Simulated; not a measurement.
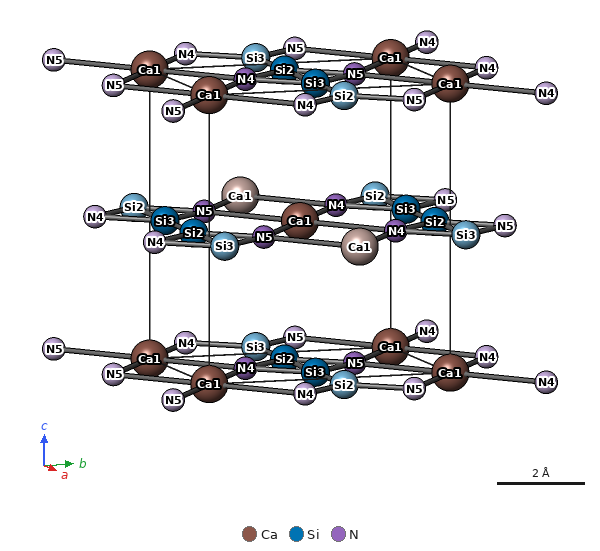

Fig. 1: The structure as given in the input (ball-and-stick view of the cell 2 times as large as that of the calculation, set on its symmetry axes, seen slightly off an axis; neighbours outside the cell are drawn fainter; atoms are numbered from 1 in the order of the input). An atom can appear more than once, as a periodic image.

Run report: CaSi2N2, single-point calculation

System: CaSi2N2 (5 atoms in the cell).
Method: DFT, PBE, dispersion d4, plane waves, PAW, no spin polarisation.

The structure was made by a generator, so it may or may not be a known phase. Figures and captions count atoms from 1; the log counts them from 0 in places.

**Input file**
```yaml
crystal:
  lattice:
    - [-2.1903504474, 2.9452211202, 3.3844507572]
    - [2.1903504474, -2.9452211202, 3.3844507572]
    - [2.1903504474, 2.9452211202, -3.3844507572]
  atoms:
    - { symbol: Ca, position: [0.0, 0.0, 0.0] }
    - { symbol: Si, position: [0.5, 0.2412231452, 0.7412231452] }
    - { symbol: Si, position: [0.5, 0.7587768548, 0.2587768548] }
    - { symbol: "N", position: [0.2735539295, 0.5, 0.7735539295] }
    - { symbol: "N", position: [0.7264460705, 0.5, 0.2264460705] }
basis:
  ecutwfc: 420
kpoints:
  mp_grid: { grid: [5, 5, 5] }
hamiltonian:
  xc: pbe
  dispersion: d4
scf:
  occupations: { method: tetrahedron_uncorrected }
output:
  forces: true
  eigenvalues: true
  stress: true
```

Launch command:
```bash
dft run input.yaml --threads 1 --pin off --max-ram 2560MiB --backend cpu --events-out ev --progress --plain --runs-dir out
```

**What the program printed**
```
Engine: dft, x86_64-unknown-linux-gnu
Pseudopotentials: kind: paw
Pseudopotential: Ca, paw, valence charge 10, recommended cutoff 420 eV (normal), Ca.paw
Pseudopotential: Si, paw, valence charge 4, recommended cutoff 420 eV (normal), Si.paw
Pseudopotential: N, paw, valence charge 5, recommended cutoff 420 eV (normal), N.paw
Functional definition: PBE
  parameter kappa = 0.804
  parameter beta = 0.06672455060314922
  exchange = pbe_x(kappa = kappa, mu = beta*pi^2/3)
  correlation = pbe_c(beta = beta)
Crystal: 5 atoms, lattice volume = 87.333 Å³
Basis set: ecut = 420 eV, 1705 PW (Γ), exchange–correlation on 72×72×72 points (8 copies of the dense FFT grid, shifted against one another)
Bands: 19, of which v1, the nominal top of the filled ones, is band 14 counted from 1 (13 counted from 0)
Symmetry: 8 space group operations
Space group: Immm (ITA 71), of the structure as read, at distance tolerance 4.4e-5 Å
k-points: 27 of 125
Non-local potential: Ca, projectors of the file, l = 0: 3, l = 1: 2, l = 2: 2
Non-local potential: Si, projectors of the file, l = 0: 2, l = 1: 2, l = 2: 2
Non-local potential: N, projectors of the file, l = 0: 2, l = 1: 2, l = 2: 1
PAW form: soft (Blöchl's): semilocal exchange-correlation on the pseudo side does not see the compensation charge
PAW one-centre angular grid: Ca, 110 points (default); XC on 64 Gauss nodes
PAW one-centre angular grid: Si, 110 points (default); XC on 64 Gauss nodes
PAW one-centre angular grid: N, 110 points (default); XC on 64 Gauss nodes
Initial density: superposition of atomic densities (neutral atoms: chi_scale 0, normalization atom), corrected by the library's trained network
Initial wavefunctions: pseudopotential atomic-orbital guess
Functional: x = pbe(κ = 0.804, μ = 0.2195149727645171), c = pbe(β = 0.06672455060314922)
SCF iter   1: F=—  HF=-3857.944992 eV  |F-HF|=—  |Δ(HF+E_count)|=         —  Δρ=8.11e-3  dr2=1.10e-1  ethr=1.77e-3  ⟨swp⟩=8.1  Hψ=3414  notcnv=0
preconditioner: auto → Kerker (q_TF=auto, 2.257 Å⁻¹)  [metal: no gap  n_scr=16 (ndim 8)  ℏωp=17.8 eV  f_vac=0.000]
SCF iter   2: F=—  HF=-3857.927118 eV  |F-HF|=—  |Δ(HF+E_count)|=   1.79e-2  Δρ=3.65e-3  dr2=2.45e-2  ethr=3.92e-4  ⟨swp⟩=2.4  Hψ=968  notcnv=0  defer=5
SCF iter   3: F=—  HF=-3857.923130 eV  |F-HF|=—  |Δ(HF+E_count)|=   3.99e-3  Δρ=1.91e-3  dr2=7.92e-3  ethr=8.76e-5  ⟨swp⟩=2.6  Hψ=774  notcnv=0  defer=7
SCF iter   4: F=—  HF=-3857.922095 eV  |F-HF|=—  |Δ(HF+E_count)|=   1.04e-3  Δρ=5.00e-4  dr2=3.28e-4  ethr=2.83e-5  ⟨swp⟩=2.7  Hψ=874  notcnv=0  defer=7
SCF iter   5: F=—  HF=-3857.922217 eV  |F-HF|=—  |Δ(HF+E_count)|=   1.22e-4  Δρ=1.03e-4  dr2=1.40e-5  ethr=1.17e-6  ⟨swp⟩=2.7  Hψ=877  notcnv=0  defer=7
SCF iter   6: F=—  HF=-3857.922204 eV  |F-HF|=—  |Δ(HF+E_count)|=   1.31e-5  Δρ=2.68e-5  dr2=8.35e-7  ethr=4.98e-8  ⟨swp⟩=3.0  Hψ=1001  notcnv=0  defer=7
SCF iter   7: F=-3857.922204 eV  HF=-3857.922204 eV  |F-HF|=1.22e-8  |Δ(HF+E_count)|=   4.61e-7  Δρ=6.22e-6  dr2=5.93e-8  ethr=3.57e-10  ⟨swp⟩=5.6  Hψ=2041  notcnv=0
SCF 1 converged in 7 iterations: F = -3857.922204 eV  dr2 = 5.93e-8
  greatest PAW one-centre occupation: 0.995 electrons in one spin orbital (limit 2), on the Ca atom at site 0 (counted from 0), in its partial waves of l = 0
```

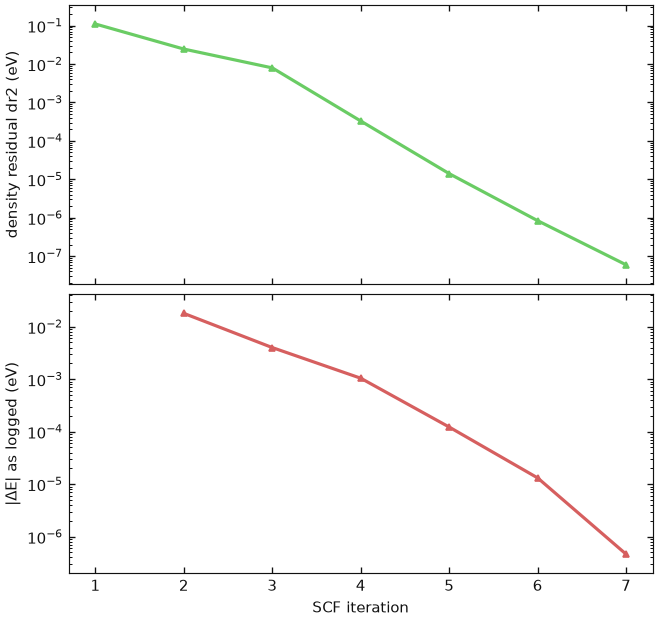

Fig. 2: Convergence of the self-consistent field: density residual dr2 and size of the energy change against the SCF iteration. The residual falls at every step.

```
SCF converged after 7 iterations
Free energy (F): -3857.922204 eV
Harris-Foulkes:  -3857.922204 eV  (|F-HF|=1.22e-8)
Internal energy: -3857.917566 eV  (E = F + TS)
E sigma→0 (E₀):  -3857.922204 eV
Entropy (-TS):   -0.004639 eV (-0.928 meV/atom)
Fermi energy:    7.075618 eV
--- Per-component energies (eV) ---
  E_band       = -167.794514
  E_kinetic    = 623.350668
  E_local      = -1399.675222  (includes V_loc(G=0)·N_el)
  E_nonlocal   = 205.997955
  E_hartree    = 464.196431
  E_xc         = -368.991303
  E_vxc        = -418.907126  (∫ρ·V_xc dr)
  E_paw        = -2137.883463  (= ΣΔE_a)
  E_vpaw       = -106.957665  (= ΣTr[D̂ρ^β])
  E_aug_tail   = 0.000189  (compensation charges beyond the density's cutoff)
  E_ewald      = -1243.726304
  E_disp       = -1.186518  (pairwise vdW)
  E_smearing   = -0.004639  (= −TS)
  E_closure    = -0.000000  (closes the sum)
  Σ components = -3857.922204   (vs F -3857.922204, Δ=0.00e0)
--- Forces (eV/Å), atoms counted from 1 ---
  atom   1  Ca     0.00000000     0.00000000    -0.00000000
  atom   2  Si     0.03377314     0.00000000     0.00000000
  atom   3  Si    -0.03377314     0.00000000     0.00000000
  atom   4  N      0.00000000    -0.04010685     0.00000000
  atom   5  N      0.00000000     0.04010685     0.00000000
  max |Σ_I F_I| component: 6.94e-18 eV/Å
--- Stress (GPa, compression-positive) ---
       -2.243768       0.000000       0.000000
        0.000000      -1.642536       0.000000
        0.000000       0.000000      -2.156487
  P = ⅓ Tr σ = -2.0143 GPa (-20.143 kbar)
--- Band table (eV; the first three rows and the last of 27) ---
  k-point 0: bands = ["-35.0875", "-16.1746", "-16.0995", "-15.9336", "-10.6616", "-8.0471", "-0.9900", "0.2730", "0.4118", "1.5627", "2.3238", "3.6230", "4.5371", "6.9153", "7.3440", "7.4200", "8.2278", "9.8567", "10.0297"]
  k-point 1: bands = ["-35.0871", "-16.1755", "-16.0994", "-15.9475", "-10.5503", "-8.1024", "-2.1110", "0.5239", "1.3436", "1.9250", "2.1784", "3.8227", "4.0856", "6.2202", "7.2540", "7.8026", "9.3907", "9.8475", "9.8892"]
  k-point 2: bands = ["-35.0863", "-16.1768", "-16.0976", "-15.9684", "-10.4056", "-8.1248", "-2.9774", "0.7740", "0.9842", "2.0981", "3.4488", "3.6618", "3.6912", "6.1014", "7.5029", "8.3570", "9.9338", "10.2303", "10.4336"]
  k-point 26: bands = ["-35.0867", "-16.1819", "-16.1042", "-15.9502", "-10.4646", "-8.1429", "-2.2742", "0.1586", "1.0297", "1.5502", "1.9234", "4.4897", "4.8287", "7.4750", "7.5543", "8.7634", "9.8366", "9.8596", "9.8665"]
```

**Key numbers**

| quantity | value |
| --- | --- |
| outcome | converged |
| space group (tolerance 0.01 Å) | Immm (71) |
| electrons treated | 28 |
| free energy | −3857.9222 eV |
| Fermi energy | 7.076 eV |
| gap on the k-point mesh | none (metallic) |
| pressure | −2.01 GPa |
| largest force (length of the vector) | 0.040 eV/Å |
| hardware | 1 thread of Intel Xeon @ 2.50GHz (Skylake/Cascade Lake), 189 GiB of memory available, shared host |
| wall time | 6.4 s |
| peak memory | 0.37 GiB |

**Notes**

Settings chosen away from the usual ones: scf.occupations.width removed; scf.occupations.method set to tetrahedron_uncorrected (from gaussian); hamiltonian.dispersion set to d4; kpoints.mp_grid.grid set to [5, 5, 5] (from [10, 10, 10]). These settings are looser than, or depart from, a standard set-up, so the numbers are not reference values for this system.
